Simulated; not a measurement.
# The substitutional impurity I_C in SiC (F-43m) at charge −1, part 2 of 2

Wanted: the geometry of I_C at charge −1 in SiC (F-43m), and the states that it brings. We take a cell of 54 host atoms with 1 C taken out and 1 I put in.

Plane-wave PAW DFT, r2SCAN; relaxation and single points of a defect supercell at fixed charge in a uniform background.

So far: Set-up; Relaxing the atoms, r2SCAN.

## 2. Relaxing the atoms, r2SCAN (continued)

Level of this step: plane-wave PAW DFT, r2SCAN; relaxation of all atoms of a defect supercell at fixed charge in a uniform background; PAW set soft_1.

Relaxation path:

```csv
step,energy less that of the first step (eV),largest force component (eV/Å)
1,0.0000,15.9372
2,-12.3470,7.1857
3,-18.8559,2.9901
4,-20.8518,0.7640
5,-20.9437,0.1527
6,-20.9496,0.0320
7,-20.9501,0.0052
```

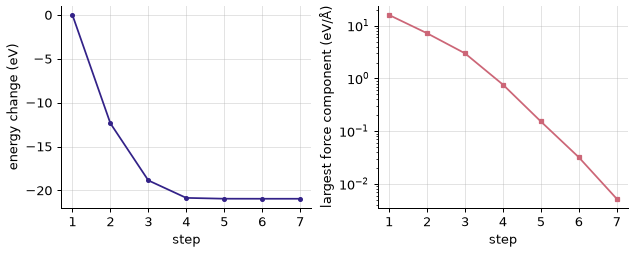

Energy and largest force along the relaxation.

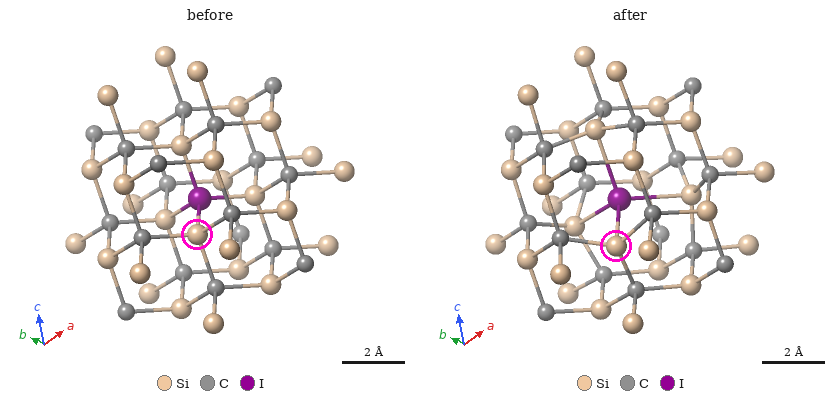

Before and after: the atoms that start within 5 Å of the centre. Si27, which moves most, is ringed if it is among them.

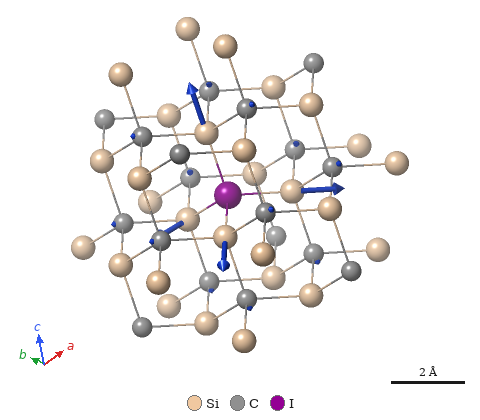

Displacements in the relaxation from the typed sites near the centre, exaggerated, the mean shift taken out; the longest in the cell stands for 0.59 Å.

The atoms that moved most (Å, from the sites as typed, ahead of the random displacement, the mean shift of all atoms taken out):

```csv
atom,dx,dy,dz,length
Si27,-0.341,-0.341,-0.341,0.590
Si45,-0.332,0.333,0.333,0.576
Si29,0.333,0.332,-0.332,0.576
Si33,0.331,-0.331,0.332,0.574
C26,-0.034,-0.034,0.031,0.058
C10,0.031,-0.034,-0.034,0.058
C46,0.029,0.035,0.035,0.058
C22,-0.034,0.031,-0.034,0.057
```

The largest force component ends at 0.0052 eV/Å, within the tolerance of 0.02 eV/Å. The energy fell by 20.95 eV, counted from the randomly displaced start.

Neighbours of I28 at the end:

```csv
atom,distance (Å)
Si33,2.463
Si29,2.463
Si45,2.464
Si27,2.473
C22,3.125
C26,3.126
C10,3.126
C40,3.128
C24,3.128
C44,3.129
C12,3.129
C32,3.130
C16,3.130
C46,3.134
C30,3.134
C34,3.134
```

## 3. Levels and charges at this geometry

This run also reports how far each state near the gap is spread, and the spin density at the nuclei.

Contents of qm1_M2.point/input.yaml:

```yaml
crystal:
  checkpoint: "../qm1_M2.relax.run"
  host: checkpoint
total_charge: -1
basis:
  ecutwfc: 500
  xc_grid: 2
hamiltonian:
  xc: r2scan
  pseudopotentials: { kind: paw, paw: { folder: soft_1 } }
kpoints:
  mp_grid: { grid: [2, 2, 2], shift: [0.5, 0.5, 0.5] }
magnetization:
  spin_polarized: true
  initial_magnetization: 2
  spin_locking: { lock_magnetization: hard }
scf:
  occupations: { method: fixed }
  max_iter: 80
output:
  forces: true
  eigenvalues: true
  charged_corrections:
    epsilon: 7.06
    static_epsilon: 10.43
    defect_position: [0.416667, 0.416667, 0.416667]
  eigenstates: { localisation: true }
  populations: true
  efg: {}
checkpoint:
  read: "../qm1_M2.relax.run"
  write: "../qm1_M2.point.run"
  compress: false
  write_wavefunctions: false
  write_every: 100000
```

On the command line:

```bash
dft run input.yaml --threads 4 --pin off --max-ram 7536MiB --backend cpu --events-out ev --progress --plain --runs-dir out
```

Numbers of over 12 decimals in the logs are rounded to 6 here.

The program printed:

```text
[...]
crystal.checkpoint: the structure is that of <dir>, a `relax` run, at its step 7: its result, under r2scan at a charge of -1 e; 54 atoms read, 0 with a starting moment; crystal.structure_sha256 for this input is
I: output.efg is read without spin–orbit coupling, which moves field gradients at and beside such atoms by some per cent and up to a factor of two; PAW files take it under magnetization.noncollinear and magnetization.spin_orbit
[...]
Crystal: 54 atoms, lattice volume = 558.142 Å³
Basis set: ecut = 500 eV, 14163 PW (Γ), exchange–correlation on 144×144×144 points (8 copies of the dense FFT grid, shifted against one another)
Bands: 170, of which v1, the nominal top of the filled ones, is band 115 counted from 1 (114 counted from 0)
Symmetry: 1 space group operations
[...]
k-points: 4 of 8 (time reversal used)
[...]
Stability of the state it starts from, as read at its close in the collinear treatment: not read, because the mixer in use, unlike msr1, does not test its closes by its own steps (another_mixer); its run was given moments
Starting moments: Σ|m| = 2 μB on 54 of 54 sites; this step starts from the density that it was given
[...]
SCF iter   1: F=—  HF=-31319.458225 eV  |F-HF|=—  |Δ(HF+E_count)|=         —  Δρ=2.42e-7 (↑2.42e-7 ↓2.42e-7)  dr2=1.12e-9  dr2_τ=4.14e-12  dr2_m=3.12e-12  M=2.000 μB ∫|m|=2.098 μB  β_m=1.20  ethr=1.55e-12  ⟨swp⟩=3.9  Hψ=3201  notcnv=0
[...]
SCF iter   2: F=-31319.458225 eV  HF=-31319.458225 eV  |F-HF|=2.47e-10  |Δ(HF+E_count)|=  2.36e-10  Δρ=1.85e-7 (↑1.85e-7 ↓1.84e-7)  dr2=6.50e-10  dr2_τ=2.28e-12  dr2_m=6.19e-13  M=2.000 μB ∫|m|=2.098 μB  ethr=1.00e-12  ⟨swp⟩=1.9  Hψ=1830  notcnv=0
SCF 1 converged in 2 iterations: F = -31319.458225 eV  dr2 = 6.50e-10
[...]
this state was not tested for a lower state beside it, because the mixer in use, unlike msr1, does not test its closes by its own steps (another_mixer; see scf.mixing.algorithm and scf.lower_state_search)
SCF converged after 2 iterations
Magnetization: 2.0000 μB (116.0000 up, 114.0000 down)
Absolute magnetization: 2.1014 μB (∫|ρ↑−ρ↓|, with the PAW one-centre terms)
[...]
Per-site moments (μB) at R_I (Å): [(0.00285163, 0.766173), (0.014010, 0.766173), (0.013075, 0.775498), [... 51 left out ...]
Free energy (F): -31319.458225 eV
[...]
Internal energy: -31319.458225 eV  (E = F + TS)
E sigma→0 (E₀):  -31319.458225 eV
Fermi energy:    12.288707 (↑ 12.288707, ↓ 11.969795) eV
[...]
--- Forces (eV/Å), atoms counted from 1 ---
  atom   1  Si     0.00014952     0.00006216    -0.00007435
  atom   2  C     -0.00015950     0.00027640     0.00009306
  [... 7 atoms left out ...]
  atom  10  C     -0.00104427     0.00008735    -0.00067679
  [... 1 atom left out ...]
  atom  12  C     -0.00012240    -0.00075832     0.00070975
  [... 9 atoms left out ...]
  atom  22  C     -0.00190874     0.00013832    -0.00200794
  [... 1 atom left out ...]
  atom  24  C      0.00088879     0.00212907    -0.00262455
  [... 2 atoms left out ...]
  atom  27  Si     0.00287119     0.00194562     0.00383995
  atom  28  I      0.00006700    -0.00294379     0.00147714
  atom  29  Si    -0.00502870    -0.00377641     0.00464389
  [... 3 atoms left out ...]
  atom  33  Si    -0.00133301     0.00086971    -0.00242816
  [... 6 atoms left out ...]
  atom  40  C     -0.00202595     0.00310843     0.00136767
  [... 4 atoms left out ...]
  atom  45  Si     0.00446967    -0.00521451    -0.00475752
  [... 9 atoms left out ...]
  max |Σ_I F_I| component: 5.17e-4 eV/Å
--- PAW observables at the nuclei: V_zz in 10²¹ V/m², potentials from the cell's mean, atoms counted from 1 ---
  [... 18 lines on atoms farther from the defect left out ...]
  atom  10  C  V_zz =    +0.832806   η = 0.7539   by run symmetry: allowed
            electrostatic potential = -419.368394 V   contact ρ = 865.827605 e/Å³   contact ρ_s (e/Å³): all electrons +0.225135, valence +0.236912
  [... 2 lines on atoms farther from the defect left out ...]
  atom  12  C  V_zz =    +0.831268   η = 0.9121   by run symmetry: allowed
[...]
atom  22  C  V_zz =    +0.832427   η = 0.7541   by run symmetry: allowed
[...]
atom  24  C  V_zz =    +0.830749   η = 0.9114   by run symmetry: allowed
[...]
atom  27  Si V_zz =    +5.301769   η = 0.0006   by run symmetry: allowed
[...]
atom  28  I  V_zz =    +0.297044   η = 0.5501   by run symmetry: allowed
[...]
atom  29  Si V_zz =    +5.660155   η = 0.0169   by run symmetry: allowed
[...]
atom  33  Si V_zz =    +5.691071   η = 0.0167   by run symmetry: allowed
[...]
atom  40  C  V_zz =    +0.830945   η = 0.9110   by run symmetry: allowed
[...]
atom  45  Si V_zz =    +5.649640   η = 0.0164   by run symmetry: allowed
[...]
--- Charged-cell corrections in eV (Makov–Payne, q = -1.000 e, ε = 7.060 of the electrons, 10.430 with the ions) ---
[...]
E_corr1          = +0.357746  (monopole, q²α_M/2εL)
  F Makov-Payne    = n/a  (the rows are of the electrons' constant alone; dft place-levels tells what screens the charge)
[...]
--- Band table (eV; the first three rows and the last of 8) ---
[...]
[... further k-points left out ...]
--- Löwdin populations: 54 sites ---
  site symbol       q [e]    m [muB]
     0     Si      2.9653     0.0152
     1      C      4.9848     0.0198
  [... 7 atoms left out ...]
     9      C      5.0058     0.0378
  [... 1 atom left out ...]
    11      C      5.0056     0.0434
  [... 9 atoms left out ...]
    21      C      5.0058     0.0379
  [... 1 atom left out ...]
    23      C      5.0057     0.0435
  [... 2 atoms left out ...]
    26     Si      3.1690     0.1270
    27      I     16.3794     0.0702
    28     Si      3.1597     0.1413
  [... 3 atoms left out ...]
    32     Si      3.1593     0.1403
  [... 6 atoms left out ...]
    39      C      5.0057     0.0436
  [... 4 atoms left out ...]
    44     Si      3.1600     0.1416
  [... 9 atoms left out ...]
  spilling = 0.012096 (of n_electrons = 230.000000)
```

It took 55 s on 4 threads of Arm Neoverse V1, shared host; peak memory 2.8 GiB.

From eigenstates.tsv, first k-point; energies on the run's zero. The participation number counts the atoms that a state is spread over, of 54; bands count from 0.

```csv
spin,band,energy (eV),occupation,participation,largest share on,share
down,108,9.261,1.00,22.5,I28,0.12
down,109,9.409,1.00,34.5,I28,0.05
down,110,9.410,1.00,34.5,I28,0.05
down,111,9.922,1.00,25.1,I28,0.10
down,112,9.923,1.00,25.0,I28,0.10
down,113,11.970,1.00,32.6,Si27,0.09
down,114,12.364,0.00,32.2,Si45,0.09
down,115,12.367,0.00,32.2,Si33,0.10
down,116,13.014,0.00,31.5,Si27,0.10
down,117,13.342,0.00,43.8,Si45,0.04
down,118,13.342,0.00,43.8,Si33,0.04
up,110,9.376,1.00,33.8,I28,0.06
up,111,9.874,1.00,25.9,I28,0.10
up,112,9.875,1.00,25.8,I28,0.10
up,113,11.314,1.00,29.5,Si27,0.09
up,114,11.676,1.00,24.7,Si45,0.11
up,115,11.680,1.00,24.6,Si33,0.13
up,116,12.350,0.00,23.8,Si27,0.14
up,117,13.230,0.00,44.2,Si37,0.04
up,118,13.231,0.00,44.2,Si13,0.04
up,119,13.378,0.00,46.2,Si1,0.05
up,120,13.806,0.00,38.8,Si31,0.05
```

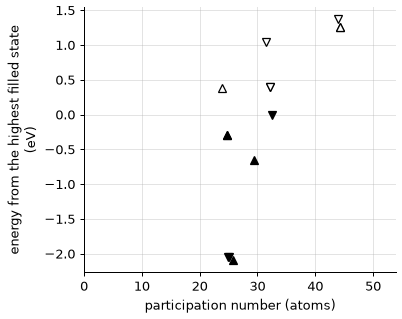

States next to the filling edge at the first k-point: energy against spread. Filled marks are occupied, open marks empty; triangles up and down are the spins.

Under r2SCAN at the first k-point of a 2×2×2 shifted mesh, the highest filled state is spin down, spread over 33 of 54 atoms, and the lowest empty one, 0.38 eV above it, is spin up, spread over 24 of 54 atoms.

Valence electrons by atom (Löwdin), nearest atoms first, with the excess over far atoms of the same element, which can also hold differences between inequivalent host sites (the log counts sites from 0):

```csv
atom,distance from the centre (Å),electrons,excess
I28,0.01,16.379,-
Si29,2.46,3.160,0.183
Si45,2.46,3.160,0.183
Si33,2.46,3.159,0.182
Si27,2.48,3.169,0.192
C24,3.12,5.006,0.018
C12,3.13,5.006,0.018
C22,3.13,5.006,0.018
```

The atoms' spheres hold 0.63 of the 2 μB, none over 0.03 μB.

Contact couplings A = (2/3) μ0 ge μB gN μN ρs / (2S h), for each element's most abundant magnetic isotope:

```csv
atom,isotope,distance from the centre (Å),contact spin density (e/Å³),A (MHz)
I28,127I,0.01,0.986,65.8
Si45,29Si,2.46,0.377,-24.9
Si29,29Si,2.46,0.376,-24.8
Si33,29Si,2.46,0.371,-24.5
C40,13C,3.13,0.291,24.2
C24,13C,3.12,0.290,24.2
C44,13C,3.13,0.290,24.1
C12,13C,3.13,0.289,24.1
C32,13C,3.13,0.289,24.1
C16,13C,3.13,0.289,24.1
```

From the caveats of place-levels on the r2SCAN run of this state at a 2×2×2 shifted mesh, each cut to its opening words:

- charge −1 (2 μB): it parts from the run at its places by a charge that spreads by about 1.8 Å along one vector (1.3 Å or more is wide), by the spins about the atoms, where the [...]
- charge −1 (2 μB): its alignment with the host at atomic sites is doubtful: the mean over the far sites moves by +0.0557 eV from their farther parts to their nearer, more than [...]
- charge −1 (2 μB): flagged: stability check not made

## 4. What came out

```yaml
charge: −1
total_moment: 2.00 μB, locked in the input
energy_over_the_lowest_state_of_this_charge_uncorrected: 0.07 eV
energy_gained_in_the_first_finished_relaxation_of_this_state_as_set_up: 20.95 eV, from the randomly displaced start
largest_displacement_from_the_ideal_sites: 0.59 Å
neighbours_of_i28: Si 2.46, Si 2.46, Si 2.46, Si 2.47, C 3.13, C 3.13, C 3.13, C 3.13, C 3.13, C 3.13, C 3.13, C 3.13, C 3.13, C 3.13 Å
move_of_i28_off_its_site: 0.00 Å
highest_filled_state_at_the_first_k_point: spin down, spread over 33 of 54 atoms
lowest_empty_state_at_the_first_k_point: 0.38 eV above it, spin up, spread over 24 of 54 atoms
```

At charge −1 the cell relaxes by 20.95 eV from its start (a figure that depends in part on that start) in its first finished relaxation; after the last one (r2SCAN) atoms stand up to 0.59 Å from the ideal sites; at the first k-point the highest filled state is spread over 33 of 54 atoms and the lowest empty one lies 0.38 eV above it. place-levels (r2SCAN) holds charge −1 at 0 μB (lowest) and 2 μB (0.08 eV over the lowest), and puts (0/−1) at 1.88 eV (with band filling) (no change of the lowest state) above the valence top, with a gap of 1.71 eV. Another run of this charge, with another spin or start, lies 0.07 eV lower under r2SCAN at a 2×2×2 shifted mesh, a margin that sampling or further relaxation can turn. The energy fell by 20.950 eV from the randomly displaced start; against the sites as typed, Si27 ends farthest off, by 0.59 Å, once the mean shift is taken out. Under r2SCAN the spin or a carrier reads as spread out; as far as it is, those hyperfine couplings shrink as the cell grows and aren't those of a centre alone. What this leaves open: r2SCAN makes the gap too small and tends to spread out bound carriers; spin–orbit coupling, which can matter with heavy atoms, is left out.

[Logs are printed without paths, hosts, clocks, repeated set-up lines and the standing remarks that a program may print on its own settings, such as how far it seeks lower states.]

[Hosts, paths, dates, database ids (printed as entryN), source tags and the programs' standing remarks are cut or masked in the printed files.]

[A defect's name tells the site on which it was built; relaxed atoms can leave that site.]

[For some hosts the program warned that the k-mesh of the response run may be too coarse for force constants and the static dielectric constant; such warnings are not shown here.]
